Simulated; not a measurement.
**BNH (doublet): correlated methods under varied settings at distance B1–H3 = 1.622 Å**

What do other methods and options give for BNH (doublet) at this geometry, and how long do they take?

Program: an electronic-structure code, Gaussian basis. Level of theory: the settings change from run to run. These are calculated values, not measurements.

18 further runs of the same task are left out: 11 that didn't finish, 7 set aside as unsound or not needed. Runs told in other sessions of the task aren't counted.

## 1. What is computed

The geometry derives from a PBE0/def2-TZVP stationary point (not a proven minimum). One bond is set to the value named and the two fragments are kept rigid.

3 atoms, charge 0, spin multiplicity 2.

Atoms are counted from 1 here; the program's logs count them from 0.

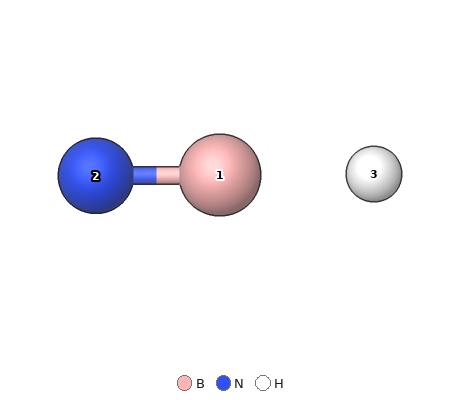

The structure; boron pink, nitrogen blue, hydrogen white; atoms are numbered from 1 in the order of the file.

## 2. MP2 on ROHF/6-31G

File in.yaml:

```yaml
crystal:
  periodic: [false, false, false]
  atoms:
    - {symbol: B, position_ang: [0.000000, 0.000000, 0.105446]}
    - {symbol: N, position_ang: [0.000000, 0.000000, 1.411108]}
    - {symbol: H, position_ang: [0.000000, 0.000000, -1.516554]}
basis:
  gaussian: {orbitals: 6-31G}
magnetization: {spin_polarized: false, initial_magnetization: 1}
correlation: {method: mp2, electrons: valence}
output: {forces: true}
```

The run is started by

```console
$ dft run in.yaml --threads 1 --pin off --events-out ev --progress --plain --max-ram 2393MiB
```

Log:

```text
Functional definition: HF
  name "HF"
  cite "Fock, Z. Phys. 61, 126 (1930) doi:10.1007/BF01340294"
  parent pbe
  exchange = exact_x
  correlation = 0
290 factors; integrals over basis functions are off by at most 2.3e-4 eV
mean field evaluation 1: about -2162.4406 eV, gradient 2.2e1 eV
mean field evaluation 2: about -2162.4435 eV, gradient 2.2e1 eV
mean field evaluation 4: about -2164.1321 eV, gradient 2.7e0 eV
mean field evaluation 8: about -2164.2019 eV, gradient 1.1e-1 eV
mean field evaluation 16: about -2164.2021 eV, gradient 1.6e-2 eV
mean field evaluation 32: about -2162.8748 eV, gradient 4.9e0 eV
mean field -2164.20208239 eV, -79.5329595788 hartree, gradient 1.8e-6 eV, S^2 0.750000; 5 other end points of the search recorded, 0 dependent functions left out
mean field evaluation 64: about -2164.2514 eV, gradient 3.4e-3 eV
mean field evaluation 96: about -2164.2513 eV, gradient 4.2e-2 eV
2 core orbitals not correlated: weight in the atoms' cores, before any rotation towards them, 1.000 or more for the frozen orbitals, at most 0.000 for the correlated occupied ones
reference -2164.20208239 eV, -79.5329595788 hartree; 5, 4 occupied and 13, 14 virtual orbitals, 290 factors
second order -3.95944901 eV of doubles, -0.01152879 eV of singles
the calculation of the forces begins
Total energy: -2168.17306019 eV, -79.6788903213 hartree
Atom 0 at     0.000000     0.000000     0.105446 Å, force     0.000000     0.000000    -7.233936 eV/Å
Atom 1 at     0.000000     0.000000     1.411108 Å, force    -0.000000    -0.000000     2.712172 eV/Å
Atom 2 at     0.000000     0.000000    -1.516554 Å, force    -0.000000    -0.000000     4.521763 eV/Å
Dipole moment:    -0.000000    -0.000000    -0.498395 e Å
```

It took 0.39 s on 1 thread of Intel Xeon at 2.80GHz, shared host.

## 3. NEVPT2(9,7)/6-31G*

Changes to in.yaml since step 2:

```diff
@@ -7,5 +7,5 @@
 basis:
-  gaussian: {orbitals: 6-31G}
+  gaussian: {orbitals: "6-31G*"}
 magnetization: {spin_polarized: false, initial_magnetization: 1}
-correlation: {method: mp2, electrons: valence}
-output: {forces: true}
+correlation: {method: sc_nevpt2, electrons: outside_noble_gas, active_space: {window: {electrons: 9, orbitals: 7}}}
+scf: {lower_state_search: light}
```

Same command.

Log:

```text
Functional definition: HF
  name "HF"
  cite "Fock, Z. Phys. 61, 126 (1930) doi:10.1007/BF01340294"
  parent pbe
  exchange = exact_x
  correlation = 0
311 factors; integrals over basis functions are off by at most 7.2e-4 eV
mean field evaluation 1: about -2163.4721 eV, gradient 2.3e1 eV
mean field evaluation 2: about -2163.4731 eV, gradient 2.3e1 eV
mean field evaluation 4: about -2165.1431 eV, gradient 2.9e0 eV
mean field evaluation 8: about -2165.2078 eV, gradient 1.0e-1 eV
mean field evaluation 16: about -2165.2081 eV, gradient 1.5e-2 eV
mean field evaluation 32: about -2163.6685 eV, gradient 4.5e0 eV
mean field -2165.20805741 eV, -79.5699284790 hartree, gradient 2.8e-6 eV, S^2 0.750000; 5 other end points of the search recorded, 0 dependent functions left out
reference -2165.20805741 eV, -79.5699284790 hartree; 7, 6 occupied and 25, 26 virtual orbitals, 311 factors
state -2166.82681779 eV, -79.6294168258 hartree
state -2166.82681779 eV, -79.6294168258 hartree; corrected -2170.81795377 eV, -79.7760883678 hartree
Total energy: -2170.81795377 eV, -79.7760883678 hartree
```

It took 0.84 s on 1 thread of Intel Xeon at 2.80GHz, shared host.

From the report: 169 determinants; active occupations 2.00, 1.99, 1.94, 1.93, 1.00, 0.07, 0.07.

## 4. CCSDT on ROHF/6-31G

File in.yaml:

```yaml
crystal:
  periodic: [false, false, false]
  atoms:
    - {symbol: B, position_ang: [0.000000, 0.000000, 0.105446]}
    - {symbol: N, position_ang: [0.000000, 0.000000, 1.411108]}
    - {symbol: H, position_ang: [0.000000, 0.000000, -1.516554]}
basis:
  gaussian: {orbitals: 6-31G}
magnetization: {spin_polarized: false, initial_magnetization: 1}
hamiltonian: {pseudopotentials: {relativity: scalar}}
correlation: {method: ccsdt, electrons: outside_noble_gas}
```

Launched as before.

Log (excerpt; [...] marks lines left out):

```text
Functional definition: HF
  name "HF"
  cite "Fock, Z. Phys. 61, 126 (1930) doi:10.1007/BF01340294"
  parent pbe
[...]
448 factors; integrals over basis functions are off by at most 1.9e-7 eV
[...]
mean field -2165.12867565 eV, -79.5670112531 hartree, gradient 1.8e-6 eV, S^2 0.750000; 5 other end points of the search recorded, 0 dependent functions left out
[...]
determinant -2165.12867565 eV, -79.5670112531 hartree, with singles and doubles -2169.68606958 eV, -79.7344923909 hartree
determinant -2163.94774763 eV, -79.5236129491 hartree, with singles and doubles -2169.07341172 eV, -79.7119776299 hartree
2 core orbitals not correlated: weight in the atoms' cores, before any rotation towards them, 1.000 or more for the frozen orbitals, at most 0.000 for the correlated occupied ones
reference -2165.12867565 eV, -79.5670112531 hartree; 5, 4 occupied and 13, 14 virtual orbitals, 448 factors
second order -3.96047755 eV of doubles, -0.01152050 eV of singles
cycle   1  -4.20084494 eV  change   -2.3e-1 eV  update   9.7e-2
[...]
cycle  18  -4.73995847 eV  change    4.7e-7 eV  update   7.0e-7
Total energy: -2169.86863412 eV, -79.7412015140 hartree
Relativity: scalar
```

Run time: 1.5 s. Hardware: 1 thread of Intel Xeon at 2.80GHz, shared host.

From the report: correlation -4.7400 eV; T1 0.023; largest double amplitude 0.13.

## 5. CISDT/6-31G

Changes to in.yaml since step 4:

```diff
@@ -9,3 +9,4 @@
 magnetization: {spin_polarized: false, initial_magnetization: 1}
-hamiltonian: {pseudopotentials: {relativity: scalar}}
-correlation: {method: ccsdt, electrons: outside_noble_gas}
+correlation: {active_space: {ras: {orbitals: [4, 1, 13], electrons: 9, max_holes: 3, max_particles: 3}, fixed_orbitals: true}}
+accuracy: high
+scf: {lower_state_search: full}
```

Same command.

Log:

```text
Functional definition: HF
  name "HF"
  cite "Fock, Z. Phys. 61, 126 (1930) doi:10.1007/BF01340294"
  parent pbe
  exchange = exact_x
  correlation = 0
463 factors; integrals over basis functions are off by at most 3.4e-9 eV
mean field evaluation 1: about -2162.4406 eV, gradient 2.2e1 eV
mean field evaluation 2: about -2162.4435 eV, gradient 2.2e1 eV
mean field evaluation 4: about -2164.1322 eV, gradient 2.7e0 eV
mean field evaluation 8: about -2164.2019 eV, gradient 1.1e-1 eV
mean field evaluation 16: about -2164.2027 eV, gradient 3.8e-1 eV
mean field evaluation 32: about -2162.3348 eV, gradient 5.2e0 eV
mean field evaluation 64: about -2149.3280 eV, gradient 6.4e1 eV
mean field evaluation 96: about -2164.1721 eV, gradient 1.2e0 eV
mean field evaluation 128: about -2164.2021 eV, gradient 6.3e-7 eV
mean field -2164.20214769 eV, -79.5329619788 hartree, gradient 1.3e-8 eV, S^2 0.750000; 11 other end points of the search recorded, 0 dependent functions left out
reference -2164.20214769 eV, -79.5329619788 hartree; 7, 6 occupied and 13, 14 virtual orbitals, 463 factors
state -2168.62259547 eV, -79.6954104382 hartree
Total energy: -2168.62259547 eV, -79.6954104382 hartree
```

Wall time 1.9 s (1 thread of Intel Xeon at 2.80GHz, shared host).

From the report: 32,808 determinants.

## 6. CASSCF(1,4)/STO-3G

File in.yaml:

```yaml
crystal:
  periodic: [false, false, false]
  atoms:
    - {symbol: B, position_ang: [0.000000, 0.000000, 0.105446]}
    - {symbol: N, position_ang: [0.000000, 0.000000, 1.411108]}
    - {symbol: H, position_ang: [0.000000, 0.000000, -1.516554]}
basis:
  gaussian: {orbitals: STO-3G}
magnetization: {spin_polarized: false, initial_magnetization: 1}
correlation: {active_space: {window: {electrons: 1, orbitals: 4}}}
output: {forces: true}
```

Same command.

Log (excerpt; [...] marks lines left out):

```text
Functional definition: HF
  name "HF"
  cite "Fock, Z. Phys. 61, 126 (1930) doi:10.1007/BF01340294"
  parent pbe
[...]
142 factors; integrals over basis functions are off by at most 3.7e-5 eV
[...]
mean field -2136.18304757 eV, -78.5032790412 hartree, gradient 7.6e-6 eV, S^2 0.750000; 5 other end points of the search recorded, 0 dependent functions left out
reference -2136.18304757 eV, -78.5032790412 hartree; 7, 6 occupied and 4, 5 virtual orbitals, 142 factors
state -2136.18304757 eV, -78.5032790412 hartree
[...]
Total energy: -2136.18304757 eV, -78.5032790412 hartree
Atom 0 at     0.000000     0.000000     0.105446 Å, force    -0.000000     0.000000    -6.667546 eV/Å
Atom 1 at     0.000000     0.000000     1.411108 Å, force     0.000000    -0.000000    -0.774541 eV/Å
Atom 2 at     0.000000     0.000000    -1.516554 Å, force     0.000000    -0.000000     7.442087 eV/Å
Dipole moment:     0.000000     0.000000    -0.469705 e Å
```

Wall time 0.18 s (1 thread of Intel Xeon at 2.80GHz, shared host).

From the report: 4 determinants; active occupations 1.00, 0.00, 0.00, 0.00. With so small a space the active step adds no correlation: the energy is the mean field's.

## 7. BCCD(T) on UHF/STO-3G

File in.yaml:

```yaml
crystal:
  periodic: [false, false, false]
  atoms:
    - {symbol: B, position_ang: [0.000000, 0.000000, 0.105446]}
    - {symbol: N, position_ang: [0.000000, 0.000000, 1.411108]}
    - {symbol: H, position_ang: [0.000000, 0.000000, -1.516554]}
basis:
  gaussian: {orbitals: STO-3G}
magnetization: {spin_polarized: true, initial_magnetization: 1}
correlation: {method: bccd_t, electrons: outside_noble_gas}
```

The command is unchanged.

Log (excerpt; [...] marks lines left out):

```text
Functional definition: HF
  name "HF"
  cite "Fock, Z. Phys. 61, 126 (1930) doi:10.1007/BF01340294"
  parent pbe
[...]
142 factors; integrals over basis functions are off by at most 3.7e-5 eV
[...]
mean field -2136.27302679 eV, -78.5065857165 hartree, gradient 1.9e-6 eV, S^2 0.936587; 10 other end points of the search recorded, 0 dependent functions left out
determinant -2136.27302679 eV, -78.5065857165 hartree, with singles and doubles -2139.87585781 eV, -78.6389873144 hartree
determinant -2135.57514954 eV, -78.4809392008 hartree, with singles and doubles -2139.44523668 eV, -78.6231622798 hartree
determinant -2136.27302679 eV, -78.5065857165 hartree, with singles and doubles -2139.88224742 eV, -78.6392221284 hartree
determinant -2135.57514954 eV, -78.4809392008 hartree, with singles and doubles -2139.45198893 eV, -78.6234104204 hartree
2 core orbitals not correlated: weight in the atoms' cores, before any rotation towards them, 1.000 or more for the frozen orbitals, at most 0.000 for the correlated occupied ones
reference -2136.27302679 eV, -78.5065857165 hartree; 5, 4 occupied and 4, 5 virtual orbitals, 142 factors
second order -2.40126478 eV of doubles, -0.00000000 eV of singles
cycle   1  -3.59792649 eV  change    1.1e-2 eV  update   2.9e-2
[...]
cycle  13  -3.56743034 eV  change   -3.5e-8 eV  update   3.5e-6
perturbative correction -0.13251936 eV, -0.0048699967 hartree
Total energy: -2139.97297649 eV, -78.6425563602 hartree
```

Run time: 0.6 s. Hardware: 1 thread of Intel Xeon at 2.80GHz, shared host.

From the report: ⟨S²⟩ of the determinant 0.937 (pure doublet: 0.75); correlation -3.6999 eV; largest double amplitude 0.16.

## 8. CCSDT(Q)/STO-3G

Changes to in.yaml since step 7:

```diff
@@ -8,3 +8,5 @@
   gaussian: {orbitals: STO-3G}
-magnetization: {spin_polarized: true, initial_magnetization: 1}
-correlation: {method: bccd_t, electrons: outside_noble_gas}
+magnetization: {spin_polarized: false, initial_magnetization: 1}
+hamiltonian: {xc: {name: PBE}}
+correlation: {method: ccsdt_q, electrons: all, diis_vectors: 1}
+scf: {omitted_lower_state_checks: [cluster_reference]}
```

Same command.

Log (excerpt; [...] marks lines left out):

```text
Functional definition: PBE
  name "PBE"
  cite "Perdew, Burke & Ernzerhof, Phys. Rev. Lett. 77, 3865 (1996) doi:10.1103/PhysRevLett.77.3865"
  parent pbe
[...]
167 factors; integrals over basis functions are off by at most 5.2e-8 eV
[...]
mean field -2146.22195406 eV, -78.8722020502 hartree, gradient 8.4e-7 eV, S^2 0.750000; 10 other end points of the search recorded, 0 dependent functions left out
reference -2135.97462512 eV, -78.4956196577 hartree; 7, 6 occupied and 4, 5 virtual orbitals, 167 factors
second order -3.10751848 eV of doubles, -0.21130535 eV of singles
cycle   1  -3.44880284 eV  change   -1.6e-1 eV  update   1.1e-1
[...]
cycle  41  -4.05702901 eV  change    9.1e-7 eV  update   9.6e-7
perturbative correction -0.00501033 eV, -0.0001841264 hartree
Total energy: -2140.03666446 eV, -78.6448968501 hartree
Checks for a lower state left out: cluster_reference
```

Wall time 4 s (1 thread of Intel Xeon at 2.80GHz, shared host).

From the report: correlation -4.0620 eV; T1 0.013; largest double amplitude 0.16. The orbitals are Kohn-Sham ones, so correlation energy and T1 don't compare with those on Hartree-Fock orbitals.

## 9. BCCD(T) on ROHF/def2-SVP

File in.yaml:

```yaml
crystal:
  periodic: [false, false, false]
  atoms:
    - {symbol: B, position_ang: [0.000000, 0.000000, 0.105446]}
    - {symbol: N, position_ang: [0.000000, 0.000000, 1.411108]}
    - {symbol: H, position_ang: [0.000000, 0.000000, -1.516554]}
basis:
  gaussian: {orbitals: def2-SVP}
magnetization: {spin_polarized: false, initial_magnetization: 1}
correlation: {method: bccd_t, electrons: valence}
```

Launched as before.

Log (excerpt; [...] marks lines left out):

```text
Functional definition: HF
  name "HF"
  cite "Fock, Z. Phys. 61, 126 (1930) doi:10.1007/BF01340294"
  parent pbe
[...]
339 factors; integrals over basis functions are off by at most 1.1e-3 eV
[...]
mean field -2163.50951773 eV, -79.5075082973 hartree, gradient 2.6e-6 eV, S^2 0.750000; 6 other end points of the search recorded, 0 dependent functions left out
[...]
determinant -2163.50951773 eV, -79.5075082973 hartree, with singles and doubles -2169.87098871 eV, -79.7412880435 hartree
determinant -2162.22189753 eV, -79.4601891276 hartree, with singles and doubles -2169.03116082 eV, -79.7104249379 hartree
2 core orbitals not correlated: weight in the atoms' cores, before any rotation towards them, 1.000 or more for the frozen orbitals, at most 0.000 for the correlated occupied ones
reference -2163.50951773 eV, -79.5075082973 hartree; 5, 4 occupied and 26, 27 virtual orbitals, 339 factors
second order -5.63010484 eV of doubles, -0.04635615 eV of singles
cycle   1  -6.34011426 eV  change    2.1e-2 eV  update   1.5e-2
[...]
cycle  10  -6.34048199 eV  change    3.7e-6 eV  update   6.7e-6
perturbative correction -0.25127787 eV, -0.0092342916 hartree
Total energy: -2170.10127759 eV, -79.7497510041 hartree
```

Wall time 1.4 s (1 thread of Intel Xeon at 2.80GHz, shared host).

From the report: correlation -6.5918 eV; largest double amplitude 0.10.

## 10. CCSD on ROHF/6-31G

Changes to in.yaml since step 9:

```diff
@@ -7,4 +7,6 @@
 basis:
-  gaussian: {orbitals: def2-SVP}
+  gaussian: {orbitals: 6-31G, point_charges: [{charge: -0.50, position_ang: [3.069, -0.160, 0.546]}]}
 magnetization: {spin_polarized: false, initial_magnetization: 1}
-correlation: {method: bccd_t, electrons: valence}
+correlation: {method: ccsd, electrons: all}
+scf: {omitted_lower_state_checks: [cluster_reference]}
+output: {forces: true}
```

Launched as before.

Log (excerpt; [...] marks lines left out):

```text
Functional definition: HF
  name "HF"
  cite "Fock, Z. Phys. 61, 126 (1930) doi:10.1007/BF01340294"
  parent pbe
[...]
290 factors; integrals over basis functions are off by at most 2.3e-4 eV
[...]
mean field -2164.37123998 eV, -79.5391760057 hartree, gradient 6.1e-6 eV, S^2 0.750000; 7 other end points of the search recorded, 0 dependent functions left out
reference -2164.37123998 eV, -79.5391760057 hartree; 7, 6 occupied and 13, 14 virtual orbitals, 290 factors
second order -4.01146516 eV of doubles, -0.01229928 eV of singles
cycle   1  -4.25077583 eV  change   -2.3e-1 eV  update   8.8e-2
[...]
cycle  27  -4.61022567 eV  change    3.0e-9 eV  update   4.8e-8
[...]
Total energy: -2168.98146565 eV, -79.7085986741 hartree
Atom 0 at     0.000000     0.000000     0.105446 Å, force     0.519158    -0.027066    -6.458717 eV/Å
Atom 1 at     0.000000     0.000000     1.411108 Å, force    -0.266237     0.013880     2.489021 eV/Å
Atom 2 at     0.000000     0.000000    -1.516554 Å, force    -0.089597     0.004671     4.059055 eV/Å
Dipole moment:     0.085205    -0.004442    -0.487010 e Å
Checks for a lower state left out: cluster_reference
```

Wall time 0.87 s (1 thread of Intel Xeon at 2.80GHz, shared host).

From the report: correlation -4.6102 eV; T1 0.022; largest double amplitude 0.12.

## 11. The runs in one table

Where basis and cores are those of an earlier FCI/6-31G run (-2168.9542 eV), and the records show the same count of frozen orbitals and kind of state, the miss against it is given; a blank cell means that this couldn't be shown.

| level | correlated | functions | energy (eV) | from FCI (meV) | time |
| --- | --- | --- | --- | --- | --- |
| MP2 on ROHF/6-31G | valence | 20 | -2168.1731 | 781.2 | 0.39 s |
| NEVPT2(9,7)/6-31G* | outside noble gas | 32 | -2170.8180 |  | 0.84 s |
| CCSDT on ROHF/6-31G (relativity set) | outside noble gas | 20 | -2169.8686 |  | 1.5 s |
| CISDT/6-31G | valence | 20 | -2168.6226 |  | 1.9 s |
| CASSCF(1,4)/STO-3G |  | 11 | -2136.1830 |  | 0.18 s |
| BCCD(T) on UHF/STO-3G | outside noble gas | 11 | -2139.9730 |  | 0.6 s |
| CCSDT(Q)/STO-3G (on PBE orbitals) | all | 11 | -2140.0367 |  | 4 s |
| BCCD(T) on ROHF/def2-SVP | valence | 33 | -2170.1013 |  | 1.4 s |
| CCSD on ROHF/6-31G (beside a point charge) | all | 20 | -2168.9815 |  | 0.87 s |

## 12. What came out

```
quantity                                   value
    runs                                       9
quickest              CASSCF(1,4)/STO-3G, 0.18 s
 slowest  CCSDT(Q)/STO-3G (on PBE orbitals), 4 s
```

**Reading.** Total energies in different bases, with other cores or another treatment of relativity can't be set against each other. CCSDT(Q)/STO-3G (on PBE orbitals) took 22 times as long as CASSCF(1,4)/STO-3G; the jobs differ in more than the method.
